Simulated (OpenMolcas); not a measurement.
# Tc³⁺ among point charges: CASSCF and CASPT2 levels and susceptibility

Aim: the splitting of the states of Tc³⁺ in the field of 6 point charges, its lowest levels with spin-orbit coupling and its magnetic susceptibility.

Method: state-averaged CASSCF and CASPT2, spin-orbit coupling by RASSI with atomic mean-field integrals. Code: OpenMolcas 26.06.

## Step 1: Starting point

* Species: Tc³⁺ (technetium, Z = 43, 40 electrons)
* Basis: ANO-RCC-VDZP [6s5p3d1f], 43 functions
* Scalar Hamiltonian: DKH2, point nucleus
* Inactive shells: 1s 2s 2p 3s 3p 3d 4s 4p
* Active space: 4 electrons in 5 orbitals (4d)
* Some configurations of this space: 4d4
* Orbitals: optimised for each spin and parity, averaged over all roots

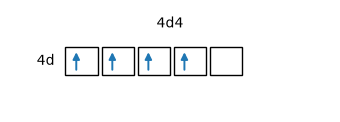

The shells outside the core, filled by Hund's rule for the drawing.

The ion sits among 6 point charges of -1.7 e arranged as an octahedron (Oh), 2.17 Å from the ion.

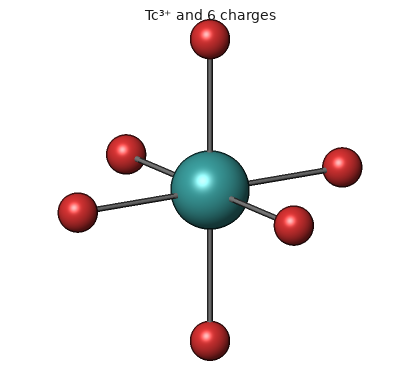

The ion and the point charges (red).

The work runs as a chain of OpenMolcas steps in one folder; each step below is one input file. Labels, J, g values, rates, χT and fits are worked out afterwards by a script from the matrices that RASSI stores. The input lists half of the charges; inversion (Group=XYZ) makes the rest.

## Step 2: Basis and integrals

a.inp reads:

```
&GATEWAY
Coord
1

Tc 0.0 0.0 0.0
Basis=ANO-RCC-VDZP
Group=XYZ
NoMove
AngMom=0.0 0.0 0.0
AMFI
XField
3 Angstrom 0
2.170000 0.000000 0.000000 -1.700000
0.000000 2.170000 0.000000 -1.700000
0.000000 0.000000 2.170000 -1.700000
&SEWARD
```

The run is started by

```console
$ OMP_NUM_THREADS=1 MOLCAS_MEM=1689 MOLCAS_PROJECT=a pymolcas a.inp > a.log
```

Output:

```text
Basis set label: TC.ANO-RCC...6S5P3D1F.

      Electronic valence basis set:
      ------------------
      Associated Effective Charge  43.000000 au
      Associated Actual Charge     43.000000 au
      Nuclear Model: Point charge

      Shell  nPrim  nBasis  Cartesian Spherical Contaminant
         s      21       6        X
         p      18       5        X
         d      13       3                 X
         f       6       1                 X
                  Relativistic Douglas-Kroll-Hess integrals:
                    - DKH order of Hamiltonian: 2
                    - DKH order of Properties : 0
                  Atomic mean-field integrals
```

## Step 3: CASSCF: quintets of even parity, 5 roots

a.inp reads:

```
&RASSCF
FileOrb=start.orb
Symmetry=1
Spin=5
nActEl=4 0 0
Inactive=9 9
Ras2=5 0
CIRoot=5 5 1
SDav=5
CIMx=300
Iter=120 100
PrWF=0.3
OrbListing=Nothing
MaxOrb=0
>>> COPY $Project.JobIph JOB001
```

start.orb holds the contracted functions of the basis, ordered by shell, or the orbitals of the step before.

Output, cut to the lines that bear on the results:

```text
[...]
      Number of active orbitals                  5
[...]
      Spin quantum number                      2.0
[...]
      Active orbitals                            5   0
[...]
      Number of CSFs                             5
      Number of root(s) required                 5
[...]
      Convergence after  7 iterations
[...]
      Natural orbitals and occupation numbers for root  1
      sym 1:   1.000000   1.000000  -0.000000   1.000000   1.000000
      Natural orbitals and occupation numbers for root  2
      sym 1:   1.000000   1.000000   1.000000   1.000000   0.000000
      Natural orbitals and occupation numbers for root  3
      sym 1:   1.000000   1.000000   1.000000  -0.000000   1.000000
::    RASSCF root number  1 Total energy:  -4288.17611418
::    RASSCF root number  2 Total energy:  -4288.17611418
::    RASSCF root number  3 Total energy:  -4288.14622056
::    RASSCF root number  4 Total energy:  -4288.14622056
::    RASSCF root number  5 Total energy:  -4288.14622056
```

## Step 4: CASSCF: triplets of even parity, 45 roots

a.inp reads:

```
&RASSCF
FileOrb=start.orb
Symmetry=1
Spin=3
nActEl=4 0 0
Inactive=9 9
Ras2=5 0
CIRoot=45 45 1
SDav=45
CIMx=300
Iter=120 100
PrWF=0.3
OrbListing=Nothing
MaxOrb=0
>>> COPY $Project.JobIph JOB002
```

Output, cut to the lines that bear on the results:

```text
[...]
      Number of active orbitals                  5
[...]
      Spin quantum number                      1.0
[...]
      Active orbitals                            5   0
[...]
      Number of CSFs                            45
      Number of root(s) required                45
[...]
      Convergence after  7 iterations
[...]
      Natural orbitals and occupation numbers for root  1
      sym 1:   1.867360   0.098909   1.008779   0.036012   0.988940
      Natural orbitals and occupation numbers for root  2
      sym 1:   1.008777   0.036009   0.988945   0.098925   1.867344
      Natural orbitals and occupation numbers for root  3
      sym 1:   1.856322   0.035414   0.999949   0.108300   1.000014
::    RASSCF root number  1 Total energy:  -4288.11748565
::    RASSCF root number  2 Total energy:  -4288.11748565
::    RASSCF root number  3 Total energy:  -4288.11748565
[...]
::    RASSCF root number 27 Total energy:  -4288.03925044
::    RASSCF root number 28 Total energy:  -4288.03661035
::    RASSCF root number 29 Total energy:  -4288.03661035
::    RASSCF root number 30 Total energy:  -4288.03415526
```

## Step 5: CASSCF: singlets of even parity, 50 roots

a.inp reads:

```
&RASSCF
FileOrb=start.orb
Symmetry=1
Spin=1
nActEl=4 0 0
Inactive=9 9
Ras2=5 0
CIRoot=50 50 1
SDav=50
CIMx=300
Iter=120 100
PrWF=0.3
OrbListing=Nothing
MaxOrb=0
>>> COPY $Project.JobIph JOB003
```

Output, cut to the lines that bear on the results:

```text
[...]
      Number of active orbitals                  5
[...]
      Spin quantum number                      0.0
[...]
      Active orbitals                            5   0
[...]
      Number of CSFs                            50
      Number of root(s) required                50
[...]
      Convergence after  6 iterations
[...]
      Natural orbitals and occupation numbers for root  1
      sym 1:   1.220243   0.072672   1.800489   0.102536   0.804059
      Natural orbitals and occupation numbers for root  2
      sym 1:   0.098999   1.781742   0.751529   0.068340   1.299391
      Natural orbitals and occupation numbers for root  3
      sym 1:   1.824925   0.109339   0.862543   0.061374   1.141819
::    RASSCF root number  1 Total energy:  -4288.07727609
::    RASSCF root number  2 Total energy:  -4288.07727609
::    RASSCF root number  3 Total energy:  -4288.07727609
[...]
::    RASSCF root number 27 Total energy:  -4287.99411735
::    RASSCF root number 28 Total energy:  -4287.98217320
::    RASSCF root number 29 Total energy:  -4287.98217320
::    RASSCF root number 30 Total energy:  -4287.98217320
```

## Step 6: RASSI: spin-orbit coupling between the states

a.inp reads:

```
&RASSI
NrOfJobIphs=3 5 45 50
1 2 3 4 5
1 2 3 4 5 6 7 8 9 10 11 12 13 14 15 16 17 18 19 20 21 22 23 24 25 26 27
28 29 30 31 32 33 34 35 36 37 38 39 40 41 42 43 44 45
1 2 3 4 5 6 7 8 9 10 11 12 13 14 15 16 17 18 19 20 21 22 23 24 25 26 27
28 29 30 31 32 33 34 35 36 37 38 39 40 41 42 43 44 45 46 47 48 49 50
IphNames
JOB001
JOB002
JOB003
EJob
SpinOrbit
DIPRint=1.0
SOCoupling=1000.0
Subsets=2
Property=9
'ANGMOM' 1 'ANGMOM' 2 'ANGMOM' 3 'MLTPL  1' 1 'MLTPL  1' 2 'MLTPL  1' 3
'AMFI' 1 'AMFI' 2 'AMFI' 3
SOProperty=3
'ANGMOM' 1 'ANGMOM' 2 'ANGMOM' 3
```

The run is started by

```console
$ OMP_NUM_THREADS=1 MOLCAS_MEM=1689 MOLCAS_PROJECT=a pymolcas a.inp > a.log
```

Output:

```text
SPIN-FREE ENERGIES:
  (Shifted by EMIN (a.u.) =      -4288.1761141768)

 SF State       Relative EMIN(au)   Rel lowest level(eV)    D:o, cm**(-1)      L_eff

     1             0.0000000000        0.0000000000              0.0000         2.0
     2             0.0000000000        0.0000000000              0.0000         2.0
     3             0.0298936126        0.8134466390           6560.8896         2.0
     4             0.0298936126        0.8134466390           6560.8896         2.0
     5             0.0298936126        0.8134466390           6560.8896         2.0
     6             0.0586285259        1.5953634636          12867.4741         4.1
     7             0.0586285259        1.5953634636          12867.4741         4.1
     8             0.0586285259        1.5953634636          12867.4741         4.1
     9             0.0811333627        2.2077512692          17806.7149         4.9
    10             0.0811333627        2.2077512692          17806.7149         4.9
    11             0.0843199521        2.2944627861          18506.0904         3.7
    12             0.0843199521        2.2944627861          18506.0904         3.7
    13             0.0843199521        2.2944627861          18506.0904         3.7
    14             0.0867913931        2.3617141211          19048.5090         4.0
    15             0.0867913931        2.3617141211          19048.5090         4.0
    16             0.0867913931        2.3617141211          19048.5090         4.0
    17             0.0937670171        2.5515305195          20579.4815         3.0
    18             0.0964856111        2.6255072309          21176.1439         4.0
    51             0.0988380831        2.6895212544          21692.4518         4.9
    52             0.0988380831        2.6895212544          21692.4518         4.9
    53             0.0988380831        2.6895212544          21692.4518         4.9
    54             0.1017663808        2.7692042946          22335.1389         5.5
    55             0.1017663808        2.7692042946          22335.1389         5.5
    19             0.1090354335        2.9670052962          23930.5116         3.7
    20             0.1090354335        2.9670052962          23930.5116         3.7
    21             0.1099602667        2.9921712901          24133.4890         4.6
    22             0.1099602667        2.9921712901          24133.4890         4.6
    23             0.1099602667        2.9921712901          24133.4890         4.6
    24             0.1150309209        3.1301508199          25246.3690         4.2
    25             0.1150309209        3.1301508199          25246.3690         4.2
    26             0.1150309209        3.1301508199          25246.3690         4.2
    56             0.1183602863        3.2207474680          25977.0802         4.3
    29             0.1203566922        3.2750724381          26415.2406         3.4
    27             0.1203566922        3.2750724381          26415.2406         3.4
    28             0.1203566922        3.2750724381          26415.2406         3.4
    57             0.1208946292        3.2897104497          26533.3042         5.9
    58             0.1221075273        3.3227150894          26799.5045         5.2
    59             0.1221075273        3.3227150894          26799.5045         5.2
    60             0.1221075273        3.3227150894          26799.5045         5.2
    61             0.1278677814        3.4794595886          28063.7342         5.1
Eigenvalues of complex Hamiltonian:
   -----------------------------------
  (Shifted by EMIN (a.u.) =      -4288.1761141768)

 SO State       Relative EMIN(au)   Rel lowest level(eV)    D:o, cm**(-1)     J-value

     1            -0.0024483003        0.0000000000              0.0000         1.9
     2            -0.0018117633        0.0173210535            139.7037         1.5
     3            -0.0018117633        0.0173210534            139.7037         2.3
     4            -0.0018117633        0.0173210534            139.7037         2.3
     5            -0.0012070908        0.0337750305            272.4140         2.1
     6            -0.0012070908        0.0337750305            272.4140         2.2
     7            -0.0008143797        0.0444612455            358.6041         2.3
     8            -0.0008143797        0.0444612455            358.6041         2.3
     9            -0.0008143797        0.0444612455            358.6041         2.2
    10            -0.0004057295        0.0555811844            448.2925         2.4
    11             0.0271757499        0.8061114733           6501.7275         1.7
    12             0.0271757499        0.8061114733           6501.7275         2.0
    13             0.0271757499        0.8061114733           6501.7275         2.0
    14             0.0273924741        0.8120088380           6549.2930         2.1
    15             0.0273924741        0.8120088380           6549.2930         2.1
    16             0.0273924741        0.8120088380           6549.2930         2.1
    17             0.0276734633        0.8196549430           6610.9630         2.4
    18             0.0304218410        0.8944421120           7214.1622         2.4
    19             0.0304218410        0.8944421119           7214.1622         2.9
    20             0.0304218410        0.8944421119           7214.1622         2.9
    21             0.0305341808        0.8974990317           7238.8179         2.6
    22             0.0305341808        0.8974990317           7238.8179         2.9
    23             0.0322887217        0.9452425240           7623.8951         2.9
    24             0.0322887217        0.9452425239           7623.8951         3.3
    25             0.0322887217        0.9452425240           7623.8951         2.9
    26             0.0541687103        1.5406273433          12425.9975         3.3
    27             0.0568169785        1.6126903917          13007.2252         3.5
    28             0.0568169785        1.6126903918          13007.2252         3.4
    29             0.0568169785        1.6126903918          13007.2252         3.4
    30             0.0582858936        1.6526616094          13329.6148         3.0
    31             0.0582858936        1.6526616092          13329.6148         3.6
    32             0.0582858936        1.6526616094          13329.6148         3.0
    33             0.0587498364        1.6652861345          13431.4385         2.8
    34             0.0587498364        1.6652861343          13431.4385         3.5
    35             0.0792018992        2.2218151157          17920.1474         3.5
    36             0.0794685587        2.2290712917          17978.6724         3.7
    37             0.0794685587        2.2290712917          17978.6724         4.4
    38             0.0794685587        2.2290712917          17978.6724         3.7
    39             0.0799768642        2.2429029870          18090.2326         3.3
    40             0.0799768642        2.2429029867          18090.2326         4.3
    41             0.0799768642        2.2429029867          18090.2326         4.3
Weights of the five most important spin-orbit-free states for each spin-orbit state.

 SO State  Total energy (au)           Spin-free states, spin, and weights
 -------------------------------------------------------------------------------------------------------
    1        -0.002448       1 2.0  0.4708    2 2.0  0.4708    3 2.0  0.0131    4 2.0  0.0131    5 2.0  0.0131
    2        -0.001812       2 2.0  0.9579    5 2.0  0.0230    7 1.0  0.0037    6 1.0  0.0037    4 2.0  0.0022
    3        -0.001812       1 2.0  0.6848    2 2.0  0.2750    4 2.0  0.0219    8 1.0  0.0037    6 1.0  0.0034
    4        -0.001812       1 2.0  0.7530    2 2.0  0.2068    3 2.0  0.0219    8 1.0  0.0037    7 1.0  0.0034
    5        -0.001207       2 2.0  0.4887    1 2.0  0.4887    3 2.0  0.0097    5 2.0  0.0039    6 1.0  0.0023
    6        -0.001207       2 2.0  0.4887    1 2.0  0.4887    4 2.0  0.0086    5 2.0  0.0062    7 1.0  0.0020
    7        -0.000814       2 2.0  0.7385    1 2.0  0.2479    5 2.0  0.0040    3 2.0  0.0021    4 2.0  0.0020
    8        -0.000814       2 2.0  0.7391    1 2.0  0.2473    5 2.0  0.0040    4 2.0  0.0021    3 2.0  0.0020
    9        -0.000814       1 2.0  0.9845    4 2.0  0.0040    3 2.0  0.0040    2 2.0  0.0019    7 1.0  0.0010
   10        -0.000406       1 2.0  0.4983    2 2.0  0.4983   40 1.0  0.0004   39 1.0  0.0004   38 1.0  0.0004
   11         0.027176       5 2.0  0.6074    3 2.0  0.1907    4 2.0  0.1907    1 2.0  0.0041   12 1.0  0.0014
   12         0.027176       3 2.0  0.4070    4 2.0  0.3911    5 2.0  0.1907    2 2.0  0.0031   11 1.0  0.0014
```

These steps took 19 s in all on 1 thread, shared host.

Spin-free states, with their symmetry labels:

```
state  degeneracy  E (cm-1)  free-ion L (%)
   5E           2         0         D (100)
  5T2           3      6561         D (100)
  3T1           3     12867          H (53)
   3E           2     17807          H (94)
  3T1           3     18506          H (44)
  3T2           3     19049          F (48)
  3A2           1     20579         F (100)
  3A1           1     21176         G (100)
  1T2           3     21692          G (49)
   1E           2     22335          I (79)
   3E           2     23931          G (76)
  3T1           3     24133          H (67)
  3T2           3     25246          H (48)
  1A1           1     25977          G (42)
  3T1           3     26415          G (43)
  1A2           1     26533          I (97)
  1T2           3     26800          I (60)
  1T1           3     28064          I (51)
  3T2           3     30038          G (73)
   3E           2     30618          D (78)
  3T1           3     31156          F (38)
   1E           2     31576          G (54)
  3T2           3     32206          D (90)
  1T2           3     32936          I (88)
```

With spin-orbit coupling:

| E (cm-1) | Degeneracy | Label | 2S+1 |
| --- | --- | --- | --- |
| 0.0 | 1 | A1 | 5 |
| 139.7 | 3 | T1 | 5 |
| 272.4 | 2 | E | 5 |
| 358.6 | 3 | T2 | 5 |
| 448.3 | 1 | A2 | 5 |
| 6502 | 3 | T2 | 5 |
| 6549 | 3 | T1 | 5 |
| 6611 | 1 | A1 | 5 |
| 7214 | 3 | T1 | 5 |
| 7239 | 2 | E | 5 |
| 7624 | 3 | T2 | 5 |
| 12426 | 1 | A1 | 3 |
| 13007 | 3 | T1 | 3 |
| 13330 | 3 | T2 | 3 |
| 13431 | 2 | E | 3 |
| 17920 | 1 | A1 | 3 |
| 17979 | 3 | T2 | 3 |
| 18090 | 3 | T1 | 3 |
| 18392 | 3 | T1 | 3 |
| 18765 | 2 | E | 3 |
| 19206 | 3 | T2 | 3 |
| 19363 | 3 | T1 | 3 |
| 19729 | 2 | E | 3 |
| 19846 | 3 | T2 | 3 |

The table of states holds 24 of 43 computed; the rest, higher up, is left out.

Powder χT (cm³ K/mol): 0.04 at 2 K, 0.11 at 5 K, 0.21 at 10 K, 0.42 at 20 K, 1.03 at 50 K, 1.68 at 100 K, 2.00 at 150 K, 2.18 at 200 K, 2.29 at 250 K, 2.36 at 300 K.

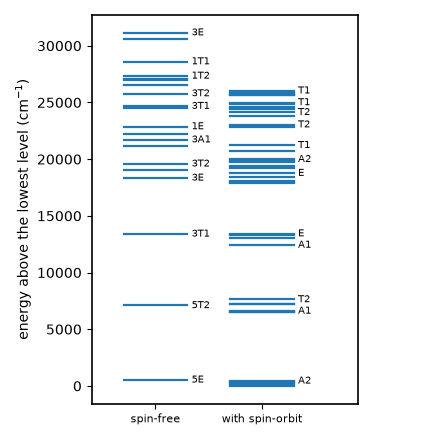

The states in the field without (left) and with (right) spin-orbit coupling.

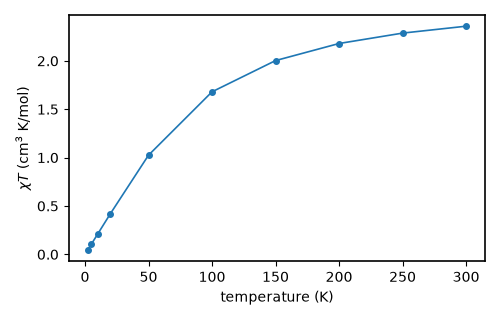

χT against temperature.

Orbitals of the lowest block (energies include the constant potential of the surroundings):

```
shell     space  energy (hartree)  mean occupation  ⟨r²⟩ (bohr²)
   1s  inactive         -775.9801            2.000       0.00155
   2s  inactive         -112.4215            2.000        0.0262
   2p  inactive         -100.2889            6.000        0.0207
   3s  inactive          -19.6976            2.000         0.195
   3p  inactive          -15.5963            6.000         0.199
   3d  inactive           -8.9398           10.000         0.189
   4s  inactive           -1.9255            2.000          1.27
   4p  inactive           -0.6818            6.000          1.54
   4d      RAS2                              4.000          2.71
```

[end of part 1 of 2]
